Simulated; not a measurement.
# Charge state +1 of V_Li in LiMgVO4 (Cmcm), part 2 of 2

How does the lattice of LiMgVO4 (Cmcm) respond to V_Li at charge +1, and which states lie at the filling edge? The model is a cell of 56 host atoms with 1 Li taken out.

Plane-wave PAW DFT, PBEsol; relaxation and single points of a defect supercell at fixed charge in a uniform background.

So far: The structure; Geometry, PBEsol.

## 2. Geometry, PBEsol (continued)

Level of this step: plane-wave PAW DFT, PBEsol; relaxation of all atoms of a defect supercell at fixed charge in a uniform background.

Relaxation path:

| step | energy less that of the first step (eV) | largest force component (eV/Å) |
| --- | --- | --- |
| 1 | 0.0000 | 3.6234 |
| 2 | -0.9383 | 1.7837 |
| 3 | -1.3393 | 0.3458 |
| 4 | -1.3806 | 0.1942 |
| 5 | -1.3968 | 0.0680 |
| 6 | -1.3984 | 0.0623 |
| 7 | -1.3990 | 0.0309 |
| 8 | -1.3992 | 0.0343 |
| 9 | -1.3993 | 0.0027 |

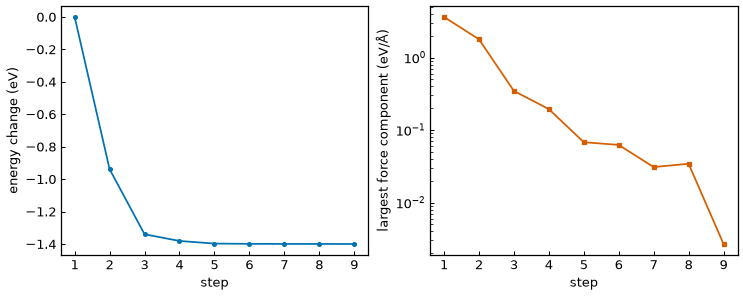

Energy and largest force along the relaxation.

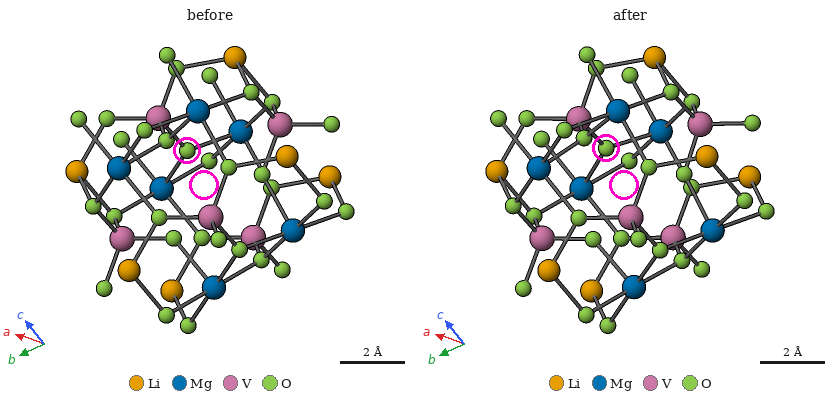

Before and after: the atoms that start within 5 Å of the centre. O30, which moves most, is ringed if it is among them. A ring with no atom in it marks the empty centre.

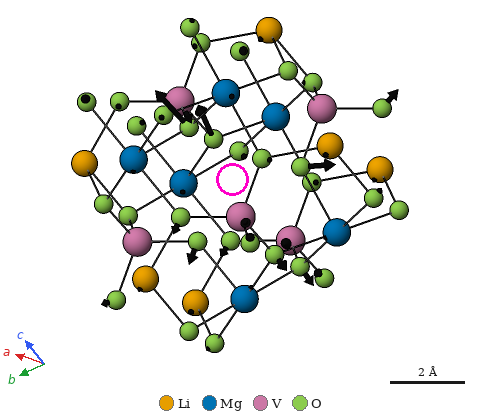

Displacements in the relaxation from the typed sites near the centre, exaggerated, the mean shift taken out; the longest in the cell stands for 0.11 Å. A ring marks the centre wherever it is empty.

The atoms that moved most (Å, from the sites as typed, ahead of the random displacement, the mean shift of all atoms taken out):

| atom | dx | dy | dz | length |
| --- | --- | --- | --- | --- |
| O30 | -0.066 | 0.094 | -0.004 | 0.115 |
| O51 | 0.063 | 0.090 | 0.007 | 0.110 |
| O24 | 0.003 | -0.037 | -0.059 | 0.069 |
| Li5 | 0.045 | -0.017 | -0.006 | 0.049 |
| O53 | -0.005 | 0.011 | -0.040 | 0.042 |
| O54 | 0.005 | -0.025 | 0.033 | 0.042 |
| Li7 | -0.036 | -0.017 | -0.005 | 0.040 |
| O50 | -0.008 | -0.037 | 0.000 | 0.038 |

The largest force component ends at 0.0027 eV/Å, within the tolerance of 0.02 eV/Å. The energy fell by 1.40 eV, counted from the randomly displaced start.

Neighbours of the ideal centre at the end:

| atom | distance (Å) |
| --- | --- |
| O54 | 1.973 |
| O24 | 1.997 |
| O51 | 2.184 |
| O30 | 2.198 |
| V22 | 2.600 |
| V18 | 3.113 |
| O28 | 3.115 |
| V17 | 3.119 |
| O50 | 3.121 |

## 3. Single point

Defect states can disperse in a cell of this size, so the energy is taken again at a 2×2×2 shifted mesh, on the relaxed structure. This run also reports how far each state near the gap is spread, and the spin density at the nuclei.

The sampling is now a 2×2×2 shifted mesh.

The input, qp1_M2.point/input.yaml:

```yaml
crystal:
  checkpoint: "../qp1_M2.relax.run"
  host: checkpoint
total_charge: 1
basis:
  ecutwfc: 420
  xc_grid: 2
hamiltonian:
  xc: pbesol
kpoints:
  mp_grid: { grid: [2, 2, 2], shift: [0.5, 0.5, 0.5] }
magnetization:
  spin_polarized: true
  initial_magnetization: 2
  spin_locking: { lock_magnetization: hard }
scf:
  occupations: { method: fermi_dirac, width: 0.01 }
  max_iter: 80
output:
  forces: true
  eigenvalues: true
  charged_corrections:
    epsilon: [3.63, 3.69, 3.6]
    static_epsilon: [12.15, 8.58, 7.38]
    defect_position: [0.543823, 0.706177, 0.293823]
  eigenstates: { localisation: true }
  populations: true
  efg: {}
checkpoint:
  read: "../qp1_M2.relax.run"
  write: "../qp1_M2.point.run"
  compress: false
  write_wavefunctions: false
  write_every: 100000
```

On the command line:

```bash
dft run input.yaml --threads 4 --pin off --max-ram 7536MiB --backend cpu --events-out ev --progress --plain --runs-dir out
```

Numbers of over 12 decimals in the logs are rounded to 6 here.

Output:

```text
[...]
crystal.checkpoint: the structure is that of <dir>, a `relax` run, at its step 9: its result, under pbesol at a charge of 1 e; 55 atoms read, 0 with a starting moment; crystal.structure_sha256 for this input is
[...]
Crystal: 55 atoms, lattice volume = 599.453 Å³
Basis set: ecut = 420 eV, 11639 PW (Γ), exchange–correlation on 144×120×144 points (8 copies of the dense FFT grid, shifted against one another)
Bands: 254, of which v1, the nominal top of the filled ones, is band 198 counted from 1 (197 counted from 0)
Symmetry: 1 space group operations
[...]
k-points: 4 of 8 (time reversal used)
[...]
Stability of the state it starts from, as read at its close in the collinear treatment: not read negative (Ritz values of 1 − χ₀K, real part plus size of imaginary part, from 0.93 to 1.1, by its mixing steps under no symmetry); [...]
Starting moments: Σ|m| = 2 μB on 55 of 55 sites; this step starts from the density that it was given
[...]
iter 1 solved again at ethr=7.20e-5 eV; its pass at ethr=3.10e-3 eV (dr2=2.85e-1 eV) is discarded
[...]
SCF iter  19: F=-57808.193004 eV  HF=-57808.193004 eV  |F-HF|=2.84e-10  |Δ(HF+E_count)|=  4.44e-10  Δρ=4.02e-7 (↑1.63e-7 ↓4.02e-7)  dr2=1.33e-9  dr2_m=2.37e-10  M=2.000 μB ∫|m|=2.484 μB  ethr=1.92e-12  ⟨swp⟩=2.0  Hψ=3620  notcnv=0
SCF 1 converged in 19 iterations: F = -57808.193004 eV  dr2 = 1.33e-9
[...]
SCF converged after 19 iterations
[...]
Magnetization: 2.0000 μB (199.0000 up, 197.0000 down)
Absolute magnetization: 2.4855 μB (∫|ρ↑−ρ↓|, with the PAW one-centre terms)
[...]
Per-site moments (μB) at R_I (Å): [(-0.000289882, 0.788781), (-0.000375162, 0.793191), (-0.000395522, 0.793411), [... 52 left out ...]
Free energy (F): -57808.193004 eV
[...]
Internal energy: -57808.186367 eV  (E = F + TS)
E sigma→0 (E₀):  -57808.189685 eV
Entropy (-TS):   -0.006636 eV (-0.121 meV/atom)
Fermi energy:    4.898620 (↑ 6.696057, ↓ 4.898620) eV
[...]
--- Forces (eV/Å), atoms counted from 1 ---
  atom   1  Li     0.00336198    -0.00500478    -0.00179222
  atom   2  Li     0.00038018    -0.00112455    -0.02431455
  [... 14 atoms left out ...]
  atom  17  V      0.02442195    -0.00470164    -0.08023339
  atom  18  V      0.00661622    -0.01405359    -0.01739755
  [... 3 atoms left out ...]
  atom  22  V     -0.03866859     0.15197894    -0.02806729
  [... 1 atom left out ...]
  atom  24  O     -0.01292562    -0.01055136     0.04550605
  [... 3 atoms left out ...]
  atom  28  O      0.01328952     0.03324399     0.00420012
  [... 1 atom left out ...]
  atom  30  O     -0.03561300    -0.02253542     0.01965917
  [... 10 atoms left out ...]
  atom  41  O      0.00073991     0.04493222    -0.04969364
  [... 8 atoms left out ...]
  atom  50  O     -0.00889554     0.03454051     0.00027904
  atom  51  O      0.06570044    -0.02292961    -0.01326349
  [... 2 atoms left out ...]
  atom  54  O     -0.01303882     0.00298505     0.02146986
  [... 1 atom left out ...]
  max |Σ_I F_I| component: 1.70e-5 eV/Å
--- PAW observables at the nuclei: V_zz in 10²¹ V/m², potentials from the cell's mean, atoms counted from 1 ---
  [... 32 lines on atoms farther from the defect left out ...]
  atom  17  V  V_zz =    +2.636060   η = 0.9269   by run symmetry: allowed
            electrostatic potential = -2686.481166 V   contact ρ = 65857.831384 e/Å³   contact ρ_s (e/Å³): all electrons -0.043318, valence -0.091247
  atom  18  V  V_zz =    +2.657961   η = 0.8424   by run symmetry: allowed
[...]
atom  22  V  V_zz =    -2.143871   η = 0.5959   by run symmetry: allowed
[...]
atom  24  O  V_zz =    +3.366287   η = 0.5954   by run symmetry: allowed
[...]
atom  28  O  V_zz =    +2.157205   η = 0.0289   by run symmetry: allowed
[...]
atom  30  O  V_zz =    -2.199711   η = 0.3501   by run symmetry: allowed
[...]
atom  41  O  V_zz =    -1.923892   η = 0.7085   by run symmetry: allowed
[...]
atom  50  O  V_zz =    +2.152676   η = 0.0624   by run symmetry: allowed
[...]
atom  51  O  V_zz =    -2.123166   η = 0.3483   by run symmetry: allowed
[...]
atom  54  O  V_zz =    +3.702864   η = 0.5544   by run symmetry: allowed
[...]
F Makov-Payne    = n/a  (the rows are of the electrons' constant alone; dft place-levels tells what screens the charge)
[...]
--- Band table (eV; the first three rows and the last of 8) ---
[...]
[... further k-points left out ...]
--- Löwdin populations: 55 sites ---
  site symbol       q [e]    m [muB]
     0     Li      2.2864    -0.0018
     1     Li      2.2869    -0.0014
  [... 14 atoms left out ...]
    16      V     11.6839    -0.0356
    17      V     11.6840    -0.0360
  [... 3 atoms left out ...]
    21      V     11.6567    -0.0623
  [... 1 atom left out ...]
    23      O      6.6213     0.1366
  [... 3 atoms left out ...]
    27      O      6.8648     0.0259
  [... 1 atom left out ...]
    29      O      6.7910     0.1547
  [... 10 atoms left out ...]
    40      O      6.7249     0.1037
  [... 8 atoms left out ...]
    49      O      6.8660     0.0265
    50      O      6.7907     0.1540
  [... 2 atoms left out ...]
    53      O      6.6206     0.1523
  [... 1 atom left out ...]
  spilling = 0.005160 (of n_electrons = 396.000000)
```

It took 2.6 min on 4 threads of Arm Neoverse V1, shared host; peak memory 3.3 GiB.

The column dr2 measures how far the density is from self-consistency, as an energy; F and HF (Harris–Foulkes) agree once it is small.

Under PBEsol at a 2×2×2 shifted mesh the largest force component on this structure is 0.15 eV/Å, so it isn't at rest in these settings.

States next to the filling edge at the first k-point, on the run's own zero (eigenstates.tsv). The participation number counts the atoms that a state is spread over, of 55; bands count from 0.

| spin | band | energy (eV) | occupation | participation | largest share on | share |
| --- | --- | --- | --- | --- | --- | --- |
| down | 190 | 4.567 | 1.00 | 22.1 | O54 | 0.13 |
| down | 191 | 4.587 | 1.00 | 21.9 | O24 | 0.10 |
| down | 192 | 4.600 | 1.00 | 22.8 | O27 | 0.10 |
| down | 193 | 4.643 | 1.00 | 25.0 | O37 | 0.08 |
| down | 194 | 4.662 | 1.00 | 20.2 | O24 | 0.12 |
| down | 195 | 4.820 | 1.00 | 22.4 | O55 | 0.09 |
| down | 196 | 4.915 | 0.16 | 11.8 | O51 | 0.18 |
| down | 197 | 4.984 | 0.00 | 32.5 | O54 | 0.06 |
| down | 198 | 5.058 | 0.00 | 23.0 | O24 | 0.08 |
| down | 199 | 8.562 | 0.00 | 9.7 | V23 | 0.21 |
| down | 200 | 8.673 | 0.00 | 13.2 | V23 | 0.14 |
| up | 193 | 4.488 | 1.00 | 14.6 | O24 | 0.16 |
| up | 194 | 4.540 | 1.00 | 16.6 | O24 | 0.14 |
| up | 195 | 4.595 | 1.00 | 25.1 | O54 | 0.07 |
| up | 196 | 4.728 | 1.00 | 27.2 | O51 | 0.06 |
| up | 197 | 4.785 | 1.00 | 21.3 | O55 | 0.09 |
| up | 198 | 4.828 | 1.00 | 18.8 | O40 | 0.10 |
| up | 199 | 8.566 | 0.00 | 9.5 | V23 | 0.21 |
| up | 200 | 8.658 | 0.00 | 12.4 | V23 | 0.16 |
| up | 201 | 8.682 | 0.00 | 6.1 | V20 | 0.29 |
| up | 202 | 8.700 | 0.00 | 12.6 | V21 | 0.16 |
| up | 203 | 8.734 | 0.00 | 8.1 | V20 | 0.25 |

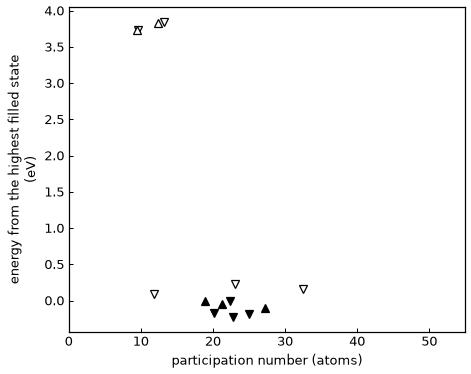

States next to the filling edge at the first k-point: energy against spread. Filled marks are occupied, open marks empty; triangles up and down are the spins.

Löwdin populations of the atoms near the centre, and their excess over far atoms of the same element, which can also hold differences between inequivalent host sites (the log counts sites from 0):

| atom | distance from the centre (Å) | electrons | excess |
| --- | --- | --- | --- |
| O54 | 1.97 | 6.621 | -0.186 |
| O24 | 2.00 | 6.621 | -0.185 |
| O51 | 2.18 | 6.791 | -0.016 |
| O30 | 2.20 | 6.791 | -0.015 |
| V22 | 2.60 | 11.657 | -0.024 |
| V18 | 3.11 | 11.684 | 0.004 |
| O28 | 3.11 | 6.865 | 0.059 |
| V17 | 3.12 | 11.684 | 0.004 |

The largest moments in the atoms' spheres: O30 0.12, O51 0.12, O54 0.11, O24 0.10, O36 0.09, O38 0.09 μB.

Contact couplings A = (2/3) μ0 ge μB gN μN ρs / (2S h), for each element's most abundant magnetic isotope:

| atom | isotope | distance from the centre (Å) | contact spin density (e/Å³) | A (MHz) |
| --- | --- | --- | --- | --- |
| V22 | 51V | 2.60 | -0.0978 | -8.5 |
| V17 | 51V | 3.12 | -0.0433 | -3.8 |
| V18 | 51V | 3.11 | -0.0432 | -3.8 |
| V20 | 51V | 3.23 | -0.0345 | -3.0 |
| V23 | 51V | 3.24 | -0.0319 | -2.8 |
| V21 | 51V | 5.95 | -0.0318 | -2.8 |
| O51 | 17O | 2.18 | 0.0586 | -2.6 |
| O30 | 17O | 2.20 | 0.0573 | -2.6 |
| O38 | 17O | 3.86 | 0.0390 | -1.8 |
| O54 | 17O | 1.97 | 0.0388 | -1.7 |

From the caveats of place-levels on the PBEsol run of this state at a 2×2×2 shifted mesh, each cut to its opening words:

- charge +1 (2 μB): it parts from the run at its places by a charge that spreads by about 2.8 Å along one vector (1.3 Å or more is wide), by its potential at epsilon [3.63, 3.69, [...]
- charge +1 (2 μB): a band-filling correction moves a carrier to the host's band edge, which changes its energy by -0.328 eV
- charge +1 (2 μB): its displacements don't fall off away from the defect: farther atoms stand 0.034 Å off the host's places

## 4. Summary of results

```
charge                                                                 : +1
total moment                                                           : 2.00 μB, locked in the input
energy gained in the first finished relaxation of this state as set up : 1.40 eV, from the randomly displaced start
largest displacement from the ideal sites                              : 0.11 Å
atoms nearest to the centre                                            : O 1.97, O 2.00, O 2.18, O 2.20, V 2.60, V 3.11, O 3.11, V 3.12, O 3.12 Å
states at the filling edge                                             : filled in part
largest moment in an atom's sphere                                     : 0.12 μB on O30; 2 others come within a tenth of that
```

What this shows: At charge +1 the cell relaxes by 1.40 eV from its start (a figure that depends in part on that start) in its first finished relaxation; after the last one (PBEsol) atoms stand up to 0.11 Å from the ideal sites. place-levels (PBEsol) holds charge +1 at 2 μB (lowest) and 0 μB (0.04 eV over the lowest), and puts (+1/0) at 0.00 eV (with band filling) above the valence top, with a gap of 3.41 eV. The energy fell by 1.399 eV from the randomly displaced start; against the sites as typed, O30 ends farthest off, by 0.11 Å, once the mean shift is taken out. Against a neutral run at the same places, place-levels reads the difference in charge as wide (2.83 Å where it is widest against the cell, wide from 1.30 Å); the carrier so read can be that of either run. Under PBEsol at a 2×2×2 shifted mesh, some levels at the filling edge are filled in part, under a smearing of 0.01 eV. Under PBEsol at a 2×2×2 shifted mesh, the place-levels run that reads this state adds a band-filling term of -0.33 eV, which it does where it finds carriers beyond a band edge of the host. Under PBEsol the spin or a carrier reads as spread out; as far as it is, those hyperfine couplings shrink as the cell grows and aren't those of a centre alone. What this leaves open: the images are only 8.4 Å apart; PBEsol makes the gap too small and tends to spread out bound carriers; force components of up to 0.15 eV/Å remain in a run at the final settings.

[Logs are printed without paths, hosts, clocks, repeated set-up lines and the standing remarks that a program may print on its own settings, such as how far it seeks lower states.]

[Hosts, paths, dates, database ids (printed as entryN), source tags and the programs' standing remarks are cut or masked in the printed files.]

[A defect's name tells the site on which it was built; relaxed atoms can leave that site.]

[For some hosts the program warned that the k-mesh of the response run may be too coarse for force constants and the static dielectric constant; such warnings are not shown here.]
